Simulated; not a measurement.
**AlHO (singlet): from Hartree-Fock to the top rungs at scale of all distances = 1.478, 6-31G**

Aim: climb from Hartree-Fock through coupled cluster and multireference methods for AlHO (singlet) at one geometry and basis, and see what each rung misses.

The runs use an electronic-structure code, Gaussian basis; 6-31G, core rule «outside noble gas», up to 6 orbitals frozen.

Plan: UHF; CCSD(T) on RHF; CCSD(T) on UHF; BCCD(T) on RHF; CISD; CCSDT(Q) on RHF; CCSDT(Q) on UHF; CISDTQ; CCSDTQ on RHF; CASSCF and MRCISD+Q, 2 electrons in 2 orbitals; CASSCF and NEVPT2, 2 electrons in 2 orbitals; CASSCF and MRCISD+Q, 10 electrons in 9 orbitals; CASSCF and MRCISD+Q(relaxed), 10 electrons in 9 orbitals; CASSCF and NEVPT2, 10 electrons in 9 orbitals; Full CI.

30 further runs of the same task are left out: 10 for a known fault of the program, 16 that didn't finish, 4 set aside as unsound or not needed.

### 1 What is computed

The geometry derives from a PBE0/def2-TZVP stationary point (not a proven minimum). All distances are scaled together.

3 atoms, charge 0, spin multiplicity 1.

Atoms are counted from 1 here; the program's logs count them from 0.

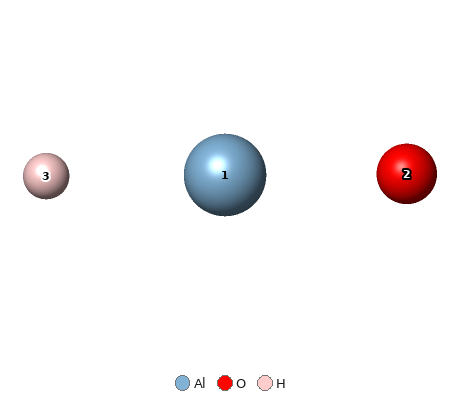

The structure; aluminium light blue, oxygen red, hydrogen pink; atoms are numbered from 1 in the order of the file.

In the tables R marks a restricted determinant and U an unrestricted one; 'valence' is the active space of 10 electrons in 9 orbitals; 'pair' is the active space of 2 electrons in 2 orbitals; energies count from the table's Hartree-Fock row.

### 2 UHF

Contents of in.yaml:

```yaml
crystal:
  periodic: [false, false, false]
  atoms:
    - {symbol: Al, position_ang: [0.000000, 0.000000, 0.012520]}
    - {symbol: O, position_ang: [0.000000, 0.000000, -2.343039]}
    - {symbol: H, position_ang: [0.000000, 0.000000, 2.330519]}
basis:
  gaussian: {orbitals: 6-31G}
magnetization: {spin_polarized: true, initial_magnetization: 0}
hamiltonian: {xc: hf}
output: {orbitals: {seedname: orbitals}}
```

Launch:

```bash
> dft run in.yaml --threads 1 --pin off --events-out ev --progress --plain --max-ram 2393MiB
```

Standard output:

```text
Functional definition: HF
  name "HF"
  cite "Fock, Z. Phys. 61, 126 (1930) doi:10.1007/BF01340294"
  parent pbe
  exchange = exact_x
  correlation = 0
245 factors; integrals over basis functions are off by at most 2.0e-4 eV
mean field evaluation 1: about -8613.0241 eV, gradient 4.4e1 eV
mean field evaluation 2: about -8613.0244 eV, gradient 4.4e1 eV
mean field evaluation 4: about -8620.4132 eV, gradient 3.0e1 eV
mean field evaluation 8: about -8628.2676 eV, gradient 2.3e0 eV
mean field evaluation 16: about -8628.3195 eV, gradient 4.0e-4 eV
mean field evaluation 32: about -8630.1629 eV, gradient 2.6e0 eV
mean field evaluation 64: about -8629.4778 eV, gradient 2.6e0 eV
mean field evaluation 96: about -8630.3035 eV, gradient 2.3e-1 eV
mean field evaluation 128: about -8629.4101 eV, gradient 2.9e0 eV
mean field evaluation 160: about -8620.4558 eV, gradient 2.1e1 eV
mean field evaluation 192: about -8629.6760 eV, gradient 1.1e0 eV
mean field evaluation 224: about -8628.4788 eV, gradient 5.4e-1 eV
mean field evaluation 256: about -8629.7085 eV, gradient 2.2e0 eV
mean field evaluation 288: about -8628.1129 eV, gradient 6.4e-1 eV
mean field evaluation 320: about -8627.8296 eV, gradient 2.4e0 eV
mean field evaluation 352: about -8625.3773 eV, gradient 1.6e1 eV
mean field evaluation 384: about -8621.9174 eV, gradient 1.4e1 eV
mean field evaluation 416: about -8621.1498 eV, gradient 1.0e1 eV
mean field -8630.32183571 eV, -317.1584776202 hartree, gradient 1.9e-6 eV, S^2 1.033417; 12 other end points of the search recorded, 0 dependent functions left out
reference -8630.32183571 eV, -317.1584776202 hartree; 11, 11 occupied and 13, 13 virtual orbitals, 245 factors
Total energy: -8630.32183571 eV, -317.1584776202 hartree
```

It took 1.2 s on 1 thread of Arm Neoverse N1, shared host.

From the report: ⟨S²⟩ of the determinant 1.033 (pure singlet: 0.00). The determinant is far from a pure spin state, so its energy mixes those of several spin states (harmless only where they are near-degenerate, as at dissociation).

The unrestricted solution breaks the spin symmetry, so the restricted determinant is unstable here.

### 3 CCSD(T) on RHF

in.yaml, as its differences from that of step 2:

```diff
@@ -8,4 +8,3 @@
   gaussian: {orbitals: 6-31G}
-magnetization: {spin_polarized: true, initial_magnetization: 0}
-hamiltonian: {xc: hf}
-output: {orbitals: {seedname: orbitals}}
+magnetization: {spin_polarized: false}
+correlation: {method: ccsd_t, electrons: outside_noble_gas}
```

The command is unchanged.

Standard output, shortened:

```text
Functional definition: HF
  name "HF"
  cite "Fock, Z. Phys. 61, 126 (1930) doi:10.1007/BF01340294"
  parent pbe
[...]
245 factors; integrals over basis functions are off by at most 2.0e-4 eV
[...]
mean field -8628.31952617 eV, -317.0848941017 hartree, gradient 2.6e-6 eV, S^2 0.000000; 6 other end points of the search recorded, 0 dependent functions left out; unrestricted orbitals would lower it
[...]
determinant -8628.31952617 eV, -317.0848941017 hartree, with singles and doubles -8634.01711557 eV, -317.2942766503 hartree
determinant -8625.92444709 eV, -316.9968765690 hartree, with singles and doubles -8629.85648196 eV, -317.1413761851 hartree
determinant -8620.31095089 eV, -316.7905843885 hartree, with singles and doubles -8624.33482340 eV, -316.9384589759 hartree
unrestricted determinant -8630.32183571 eV, -317.1584776202 hartree, S^2 1.0334
6 core orbitals not correlated: weight in the atoms' cores, before any rotation towards them, 1.000 or more for the frozen orbitals, at most 0.000 for the correlated occupied ones
reference -8628.31952617 eV, -317.0848941017 hartree; 5, 5 occupied and 13, 13 virtual orbitals, 245 factors
second order -4.06655130 eV of doubles, -0.00000000 eV of singles
cycle   1  -5.71147186 eV  change   -1.4e-2 eV  update   2.1e-2
[...]
cycle  15  -5.83849843 eV  change   -5.1e-6 eV  update   1.8e-6
perturbative correction -0.58278594 eV, -0.0214169883 hartree
Total energy: -8634.74081054 eV, -317.3208719497 hartree
```

Run time: 1.8 s. Hardware: 1 thread of Arm Neoverse N1, shared host.

From the report: correlation -6.4213 eV; T1 0.145; largest double amplitude 0.37.

### 4 CCSD(T) on UHF

in.yaml, as its differences from that of step 3:

```diff
@@ -8,3 +8,3 @@
   gaussian: {orbitals: 6-31G}
-magnetization: {spin_polarized: false}
+magnetization: {spin_polarized: true, initial_magnetization: 0}
 correlation: {method: ccsd_t, electrons: outside_noble_gas}
```

The command is unchanged.

Standard output, shortened:

```text
Functional definition: HF
  name "HF"
  cite "Fock, Z. Phys. 61, 126 (1930) doi:10.1007/BF01340294"
  parent pbe
[...]
245 factors; integrals over basis functions are off by at most 2.0e-4 eV
[...]
mean field -8630.32183571 eV, -317.1584776202 hartree, gradient 1.5e-6 eV, S^2 1.033417; 34 other end points of the search recorded, 0 dependent functions left out
determinant -8630.32183571 eV, -317.1584776202 hartree, with singles and doubles -8634.25288968 eV, -317.3029411890 hartree
determinant -8629.87210731 eV, -317.1419504061 hartree, with singles and doubles -8633.86243073 eV, -317.2885920871 hartree
determinant -8629.74864860 eV, -317.1374133823 hartree, with singles and doubles -8633.90884616 eV, -317.2902978229 hartree
determinant -8629.38159159 eV, -317.1239242861 hartree, with singles and doubles -8632.30133620 eV, -317.2312229215 hartree
[...]
determinant -8629.87210731 eV, -317.1419504061 hartree, with singles and doubles -8634.06647934 eV, -317.2960907352 hartree
determinant -8629.74864860 eV, -317.1374133823 hartree, with singles and doubles -8634.05061514 eV, -317.2955077369 hartree
determinant -8628.31952617 eV, -317.0848941017 hartree, with singles and doubles -8634.15803614 eV, -317.2994553856 hartree
6 core orbitals not correlated: weight in the atoms' cores, before any rotation towards them, 1.000 or more for the frozen orbitals, at most 0.000 for the correlated occupied ones
reference -8630.32183571 eV, -317.1584776202 hartree; 5, 5 occupied and 13, 13 virtual orbitals, 245 factors
second order -3.34180963 eV of doubles, -0.00000000 eV of singles
cycle   1  -3.95663204 eV  change   -3.0e-7 eV  update   2.6e-6
perturbative correction -0.13590187 eV, -0.0049943016 hartree
WARN: the results are in doubt because among natural orbitals full CI differs from the method by +0.159 eV
Total energy: -8634.41436962 eV, -317.3088754674 hartree
In doubt: among natural orbitals full CI differs from the method by +0.159 eV
```

Run time: 7 s. Hardware: 1 thread of Arm Neoverse N1, shared host.

From the report: ⟨S²⟩ of the determinant 1.033 (pure singlet: 0.00); correlation -4.0925 eV; T1 0.039; largest double amplitude 0.10. The determinant is far from a pure spin state, so its energy mixes those of several spin states (harmless only where they are near-degenerate, as at dissociation). Mind the lines of doubt at the end of the log.

### 5 BCCD(T) on RHF

in.yaml, as its differences from that of step 4:

```diff
@@ -8,3 +8,3 @@
   gaussian: {orbitals: 6-31G}
-magnetization: {spin_polarized: true, initial_magnetization: 0}
-correlation: {method: ccsd_t, electrons: outside_noble_gas}
+magnetization: {spin_polarized: false}
+correlation: {method: bccd_t, electrons: outside_noble_gas}
```

Launched as before.

Standard output, shortened:

```text
Functional definition: HF
  name "HF"
  cite "Fock, Z. Phys. 61, 126 (1930) doi:10.1007/BF01340294"
  parent pbe
[...]
245 factors; integrals over basis functions are off by at most 2.0e-4 eV
[...]
mean field -8628.31952617 eV, -317.0848941017 hartree, gradient 2.6e-6 eV, S^2 0.000000; 6 other end points of the search recorded, 0 dependent functions left out; unrestricted orbitals would lower it
[...]
determinant -8628.31952617 eV, -317.0848941017 hartree, with singles and doubles -8634.01711557 eV, -317.2942766503 hartree
determinant -8625.92444709 eV, -316.9968765690 hartree, with singles and doubles -8629.85648196 eV, -317.1413761851 hartree
determinant -8620.31095089 eV, -316.7905843885 hartree, with singles and doubles -8624.33482340 eV, -316.9384589759 hartree
unrestricted determinant -8630.32183571 eV, -317.1584776202 hartree, S^2 1.0334
6 core orbitals not correlated: weight in the atoms' cores, before any rotation towards them, 1.000 or more for the frozen orbitals, at most 0.000 for the correlated occupied ones
reference -8628.31952617 eV, -317.0848941017 hartree; 5, 5 occupied and 13, 13 virtual orbitals, 245 factors
second order -4.06655130 eV of doubles, -0.00000000 eV of singles
cycle   1  -4.36558723 eV  change     1.3e0 eV  update   2.4e-1
[...]
cycle  17  -5.42341122 eV  change    7.5e-6 eV  update   3.8e-6
perturbative correction -0.84567181 eV, -0.0310778657 hartree
WARN: the results are in doubt because among natural orbitals full CI differs from the method by -0.096 eV
Total energy: -8634.58860920 eV, -317.3152786536 hartree
In doubt: among natural orbitals full CI differs from the method by -0.096 eV
```

Wall time 1.9 s (1 thread of Arm Neoverse N1, shared host).

From the report: correlation -6.2691 eV; largest double amplitude 0.35. The program marks this result as in doubt; its last lines say why.

### 6 CISD

in.yaml, as its differences from that of step 5:

```diff
@@ -8,3 +8,2 @@
   gaussian: {orbitals: 6-31G}
-magnetization: {spin_polarized: false}
-correlation: {method: bccd_t, electrons: outside_noble_gas}
+correlation: {active_space: {ras: {orbitals: [5, 0, 13], electrons: 10, max_holes: 2, max_particles: 2}, fixed_orbitals: true}}
```

Launched as before.

Standard output:

```text
Functional definition: HF
  name "HF"
  cite "Fock, Z. Phys. 61, 126 (1930) doi:10.1007/BF01340294"
  parent pbe
  exchange = exact_x
  correlation = 0
245 factors; integrals over basis functions are off by at most 2.0e-4 eV
mean field evaluation 1: about -8613.0241 eV, gradient 6.2e1 eV
mean field evaluation 2: about -8613.0244 eV, gradient 6.2e1 eV
mean field evaluation 4: about -8620.4132 eV, gradient 4.2e1 eV
mean field evaluation 8: about -8628.2676 eV, gradient 3.3e0 eV
mean field evaluation 16: about -8600.4414 eV, gradient 6.4e1 eV
mean field evaluation 32: about -8620.3110 eV, gradient 5.1e-4 eV
mean field evaluation 64: about -8627.8523 eV, gradient 1.1e1 eV
mean field evaluation 96: about -8623.1838 eV, gradient 1.2e1 eV
mean field -8628.31952617 eV, -317.0848941017 hartree, gradient 2.6e-6 eV, S^2 0.000000; 6 other end points of the search recorded, 0 dependent functions left out
reference -8628.31952617 eV, -317.0848941017 hartree; 11, 11 occupied and 13, 13 virtual orbitals, 245 factors
state -8633.20642762 eV, -317.2644844175 hartree
Total energy: -8633.20642762 eV, -317.2644844175 hartree
```

It took 0.99 s on 1 thread of Arm Neoverse N1, shared host.

From the report: 1,764 determinants.

### 7 CCSDT(Q) on RHF

in.yaml, as its differences from that of step 6:

```diff
@@ -8,2 +8,3 @@
   gaussian: {orbitals: 6-31G}
-correlation: {active_space: {ras: {orbitals: [5, 0, 13], electrons: 10, max_holes: 2, max_particles: 2}, fixed_orbitals: true}}
+magnetization: {spin_polarized: false}
+correlation: {method: ccsdt_q, electrons: outside_noble_gas}
```

Same command.

Standard output, shortened:

```text
Functional definition: HF
  name "HF"
  cite "Fock, Z. Phys. 61, 126 (1930) doi:10.1007/BF01340294"
  parent pbe
[...]
433 factors; integrals over basis functions are off by at most 6.9e-8 eV
[...]
mean field -8628.31957490 eV, -317.0848958924 hartree, gradient 2.3e-6 eV, S^2 0.000000; 6 other end points of the search recorded, 0 dependent functions left out; unrestricted orbitals would lower it
[...]
determinant -8628.31957490 eV, -317.0848958924 hartree, with singles and doubles -8634.01721574 eV, -317.2942803312 hartree
determinant -8625.92451135 eV, -316.9968789304 hartree, with singles and doubles -8629.85661798 eV, -317.1413811839 hartree
determinant -8620.31107556 eV, -316.7905889701 hartree, with singles and doubles -8624.33500094 eV, -316.9384655003 hartree
unrestricted determinant -8630.32190248 eV, -317.1584800739 hartree, S^2 1.0334
6 core orbitals not correlated: weight in the atoms' cores, before any rotation towards them, 1.000 or more for the frozen orbitals, at most 0.000 for the correlated occupied ones
reference -8628.31957490 eV, -317.0848958924 hartree; 5, 5 occupied and 13, 13 virtual orbitals, 433 factors
second order -4.06663403 eV of doubles, -0.00000000 eV of singles
cycle   1  -4.35081023 eV  change   -2.8e-1 eV  update   1.9e-1
[...]
cycle  28  -6.33435169 eV  change   -5.5e-7 eV  update   5.4e-7
perturbative correction -0.25670729 eV, -0.0094338188 hartree
WARN: the results are in doubt because among natural orbitals full CI differs from the method by +0.179 eV
Total energy: -8634.91063387 eV, -317.3271128420 hartree
In doubt: among natural orbitals full CI differs from the method by +0.179 eV
```

Wall time 3.1 s (1 thread of Arm Neoverse N1, shared host).

From the report: correlation -6.5911 eV; T1 0.156; largest double amplitude 0.45. The program marks this result as in doubt; its last lines say why.

### 8 CCSDT(Q) on UHF

in.yaml, as its differences from that of step 7:

```diff
@@ -8,3 +8,3 @@
   gaussian: {orbitals: 6-31G}
-magnetization: {spin_polarized: false}
+magnetization: {spin_polarized: true, initial_magnetization: 0}
 correlation: {method: ccsdt_q, electrons: outside_noble_gas}
```

The command is unchanged.

Standard output, shortened:

```text
Functional definition: HF
  name "HF"
  cite "Fock, Z. Phys. 61, 126 (1930) doi:10.1007/BF01340294"
  parent pbe
[...]
433 factors; integrals over basis functions are off by at most 6.9e-8 eV
[...]
mean field -8630.32190248 eV, -317.1584800740 hartree, gradient 2.1e-6 eV, S^2 1.033417; 35 other end points of the search recorded, 0 dependent functions left out
determinant -8630.32190248 eV, -317.1584800740 hartree, with singles and doubles -8634.25300284 eV, -317.3029453476 hartree
determinant -8629.87221703 eV, -317.1419544383 hartree, with singles and doubles -8633.86255764 eV, -317.2885967512 hartree
determinant -8629.74872175 eV, -317.1374160704 hartree, with singles and doubles -8633.90897011 eV, -317.2903023779 hartree
determinant -8629.38171365 eV, -317.1239287716 hartree, with singles and doubles -8632.30147390 eV, -317.2312279818 hartree
[...]
determinant -8629.74872175 eV, -317.1374160704 hartree, with singles and doubles -8634.05073754 eV, -317.2955122348 hartree
determinant -8628.31957490 eV, -317.0848958924 hartree, with singles and doubles -8634.15815952 eV, -317.2994599196 hartree
6 core orbitals not correlated: weight in the atoms' cores, before any rotation towards them, 1.000 or more for the frozen orbitals, at most 0.000 for the correlated occupied ones
reference -8630.32190248 eV, -317.1584800740 hartree; 5, 5 occupied and 13, 13 virtual orbitals, 433 factors
second order -3.34187125 eV of doubles, -0.00000000 eV of singles
cycle   1  -3.52961355 eV  change   -1.9e-1 eV  update   1.3e-1
[...]
cycle  47  -4.24658773 eV  change   -8.5e-8 eV  update   8.6e-7
perturbative correction -0.07264588 eV, -0.0026696868 hartree
WARN: the results are in doubt because among natural orbitals full CI differs from the method by +0.348 eV
Total energy: -8634.64113610 eV, -317.3172089816 hartree
In doubt: among natural orbitals full CI differs from the method by +0.348 eV
```

It took 16 s on 1 thread of Arm Neoverse N1, shared host.

From the report: ⟨S²⟩ of the determinant 1.033 (pure singlet: 0.00); correlation -4.3192 eV; T1 0.053; largest double amplitude 0.61. The determinant is far from a pure spin state, so its energy mixes those of several spin states (harmless only where they are near-degenerate, as at dissociation). The program marks this result as in doubt; its last lines say why.

### 9 CISDTQ

in.yaml, as its differences from that of step 8:

```diff
@@ -8,3 +8,2 @@
   gaussian: {orbitals: 6-31G}
-magnetization: {spin_polarized: true, initial_magnetization: 0}
-correlation: {method: ccsdt_q, electrons: outside_noble_gas}
+correlation: {active_space: {ras: {orbitals: [5, 0, 13], electrons: 10, max_holes: 4, max_particles: 4}, fixed_orbitals: true}}
```

Same command.

Standard output:

```text
Functional definition: HF
  name "HF"
  cite "Fock, Z. Phys. 61, 126 (1930) doi:10.1007/BF01340294"
  parent pbe
  exchange = exact_x
  correlation = 0
245 factors; integrals over basis functions are off by at most 2.0e-4 eV
mean field evaluation 1: about -8613.0241 eV, gradient 6.2e1 eV
mean field evaluation 2: about -8613.0244 eV, gradient 6.2e1 eV
mean field evaluation 4: about -8620.4132 eV, gradient 4.2e1 eV
mean field evaluation 8: about -8628.2676 eV, gradient 3.3e0 eV
mean field evaluation 16: about -8600.4414 eV, gradient 6.4e1 eV
mean field evaluation 32: about -8620.3110 eV, gradient 5.1e-4 eV
mean field evaluation 64: about -8627.8523 eV, gradient 1.1e1 eV
mean field evaluation 96: about -8623.1838 eV, gradient 1.2e1 eV
mean field -8628.31952617 eV, -317.0848941017 hartree, gradient 2.6e-6 eV, S^2 0.000000; 6 other end points of the search recorded, 0 dependent functions left out
reference -8628.31952617 eV, -317.0848941017 hartree; 11, 11 occupied and 13, 13 virtual orbitals, 245 factors
state -8634.53977509 eV, -317.3134840334 hartree
Total energy: -8634.53977509 eV, -317.3134840334 hartree
```

Wall time 9 s (1 thread of Arm Neoverse N1, shared host).

From the report: 276,306 determinants.

### 10 CCSDTQ on RHF

in.yaml, as its differences from that of step 9:

```diff
@@ -8,2 +8,3 @@
   gaussian: {orbitals: 6-31G}
-correlation: {active_space: {ras: {orbitals: [5, 0, 13], electrons: 10, max_holes: 4, max_particles: 4}, fixed_orbitals: true}}
+magnetization: {spin_polarized: false}
+correlation: {method: ccsdtq, electrons: outside_noble_gas}
```

Launched as before.

Standard output, shortened:

```text
Functional definition: HF
  name "HF"
  cite "Fock, Z. Phys. 61, 126 (1930) doi:10.1007/BF01340294"
  parent pbe
[...]
433 factors; integrals over basis functions are off by at most 6.9e-8 eV
[...]
mean field -8628.31957490 eV, -317.0848958924 hartree, gradient 2.3e-6 eV, S^2 0.000000; 6 other end points of the search recorded, 0 dependent functions left out; unrestricted orbitals would lower it
[...]
determinant -8628.31957490 eV, -317.0848958924 hartree, with singles and doubles -8634.01721574 eV, -317.2942803312 hartree
determinant -8625.92451135 eV, -316.9968789304 hartree, with singles and doubles -8629.85661798 eV, -317.1413811839 hartree
determinant -8620.31107556 eV, -316.7905889701 hartree, with singles and doubles -8624.33500094 eV, -316.9384655003 hartree
unrestricted determinant -8630.32190248 eV, -317.1584800739 hartree, S^2 1.0334
6 core orbitals not correlated: weight in the atoms' cores, before any rotation towards them, 1.000 or more for the frozen orbitals, at most 0.000 for the correlated occupied ones
reference -8628.31957490 eV, -317.0848958924 hartree; 5, 5 occupied and 13, 13 virtual orbitals, 433 factors
second order -4.06663403 eV of doubles, -0.00000000 eV of singles
cycle   1  -4.35080898 eV  change   -2.8e-1 eV  update   1.9e-1
[...]
cycle  33  -6.37299039 eV  change   -2.9e-7 eV  update   1.2e-6
Total energy: -8634.69256529 eV, -317.3190989696 hartree
```

Run time: 27 s. Hardware: 1 thread of Arm Neoverse N1, shared host.

From the report: correlation -6.3730 eV; T1 0.156; largest double amplitude 0.46.

(Continued in part 2 of 2.)
